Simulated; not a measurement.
# CH₇OSbSi: single-point calculation

CH₇OSbSi, SMILES O[SiH2][CH2][SbH2], computed with RKS PBE/def2-TZVP.

Some settings of this run were made unusual or wrong on purpose. The geometry comes from this level: PBE0-D4/def2-TZVP. Figures and captions count atoms from 1; the log counts them from 0 in places.

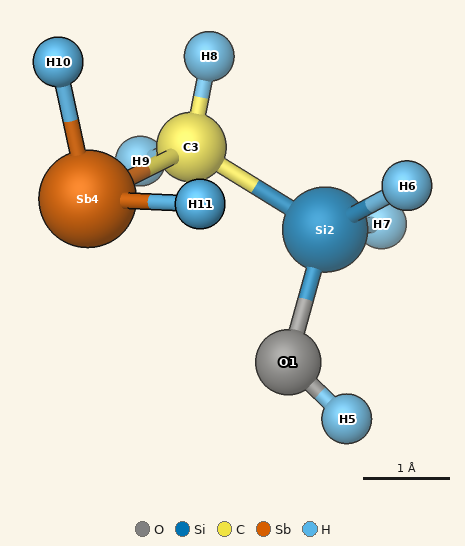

Figure 1. The input geometry (ball-and-stick view, seen at a tilt; atoms are numbered from 1 in the order of the input). Sticks mark near contacts.

The input:
```yaml
crystal:
  periodic: [false, false, false]
  atoms:
    - {symbol: O, position_ang: [-1.567252, 1.113231, -0.331392]}
    - {symbol: Si, position_ang: [-0.377472, 0.833285, 0.783538]}
    - {symbol: C, position_ang: [0.176303, -0.904372, 0.482748]}
    - {symbol: Sb, position_ang: [0.356688, -1.301693, -1.651587]}
    - {symbol: H, position_ang: [-1.971495, 1.980589, -0.359014]}
    - {symbol: H, position_ang: [0.760866, 1.775565, 0.592524]}
    - {symbol: H, position_ang: [-0.912617, 1.033315, 2.161845]}
    - {symbol: H, position_ang: [1.143564, -1.086339, 0.953551]}
    - {symbol: H, position_ang: [-0.543909, -1.622694, 0.880014]}
    - {symbol: H, position_ang: [1.882115, -2.070698, -1.500942]}
    - {symbol: H, position_ang: [1.118711, 0.192812, -1.990485]}
basis:
  gaussian: {orbitals: def2-TZVP, final_grid: {core_spheres: 1, valence_spheres: 1, degree: 1}}
hamiltonian: {xc: {name: PBE}}
output: {forces: true}
```

Command:
```bash
dft run in.yaml --threads 4 --pin off --events-out ev --progress --plain --max-ram 10444MiB
```

What the program printed:
```
Functional definition: PBE
  name "PBE"
  cite "Perdew, Burke & Ernzerhof, Phys. Rev. Lett. 77, 3865 (1996) doi:10.1103/PhysRevLett.77.3865"
  parent pbe
  parameter kappa = 0.804
  parameter beta = 0.06672455060314922
  exchange = pbe_x(kappa = kappa, mu = beta*pi^2/3)
  correlation = pbe_c(beta = beta)
1274 factors; their error is unknown
mean field evaluation 1: about -17592.5167 eV, gradient 8.7e1 eV
mean field evaluation 2: about -17537.2795 eV, gradient 1.7e2 eV
mean field evaluation 4: about -17607.0358 eV, gradient 1.9e1 eV
mean field evaluation 8: about -17607.8459 eV, gradient 9.4e-2 eV
mean field evaluation 16: about -17737.9612 eV, gradient 2.7e-1 eV
mean field evaluation 32: about -17913.9671 eV, gradient 1.4e1 eV
mean field evaluation 64: about -17858.5962 eV, gradient 1.7e2 eV
mean field evaluation 96: about -17909.2581 eV, gradient 3.0e1 eV
mean field evaluation 128: about -17918.4964 eV, gradient 6.2e-4 eV
a density is far from that of the atoms, so the factors are made again for it
1964 factors; integrals over basis functions are off by at most 6.9e-4 eV
mean field evaluation 160: about -17893.2623 eV, gradient 3.0e1 eV
mean field evaluation 192: about -17914.0465 eV, gradient 3.3e1 eV
mean field evaluation 224: about -17916.1677 eV, gradient 5.9e0 eV
mean field evaluation 256: about -17856.1904 eV, gradient 1.6e2 eV
mean field evaluation 288: about -17899.8541 eV, gradient 3.5e1 eV
mean field evaluation 320: about -17918.4775 eV, gradient 1.0e-2 eV
mean field -17918.48364212 eV, -658.4921282635 hartree, gradient 1.2e-5 eV, S^2 0.000000; 9 other end points of the search recorded, 0 dependent functions left out
the calculation of the forces begins
reference -17918.48384068 eV, -658.4921355605 hartree; 29, 29 occupied and 162, 162 virtual orbitals, 1964 factors
Total energy: -17918.48384068 eV, -658.4921355605 hartree
Atom 0 at    -1.567252     1.113231    -0.331392 Å, force    46.624605    27.736636    16.385005 eV/Å
Atom 1 at    -0.377472     0.833285     0.783538 Å, force   -27.846087   -34.146806   -50.582514 eV/Å
Atom 2 at     0.176303    -0.904372     0.482748 Å, force     8.354964    25.537492   -42.234982 eV/Å
Atom 3 at     0.356688    -1.301693    -1.651587 Å, force   -29.565268   -64.466639    93.499331 eV/Å
Atom 4 at    -1.971495     1.980589    -0.359014 Å, force    -0.013879    -8.836082     3.104621 eV/Å
Atom 5 at     0.760866     1.775565     0.592524 Å, force     1.673930     4.197106    -5.179933 eV/Å
Atom 6 at    -0.912617     1.033315     2.161845 Å, force   -12.679355   -10.636567    22.885223 eV/Å
Atom 7 at     1.143564    -1.086339     0.953551 Å, force     4.969479     4.373662    -8.770687 eV/Å
Atom 8 at    -0.543909    -1.622694     0.880014 Å, force   -13.970420     1.925906    -5.344081 eV/Å
Atom 9 at     1.882115    -2.070698    -1.500942 Å, force    13.702893    -7.740859   -14.439179 eV/Å
Atom 10 at     1.118711     0.192812    -1.990485 Å, force     8.749139    62.056150    -9.322804 eV/Å
Dipole moment:     0.558805     3.266037     4.304471 e Å
```

Outcome:

```json
{"quantity": "outcome", "value": "converged"}
{"quantity": "total energy", "value": "−17918.4838 eV"}
{"quantity": "SCF solution under orbital rotations", "value": "stable"}
{"quantity": "largest force (length of the vector)", "value": "117.355 eV/Å"}
{"quantity": "dipole moment", "value": "26.09 D"}
{"quantity": "hardware", "value": "4 threads of Arm Neoverse V2, 23 GiB of memory available, shared host"}
{"quantity": "wall time", "value": "45 s (CPU time 2.7 min)"}
{"quantity": "peak memory", "value": "0.54 GiB"}
```

What went wrong:

A setting was made wrong on purpose: grid. The run converged all the same; its numbers are those of the faulty input and shouldn't be used.
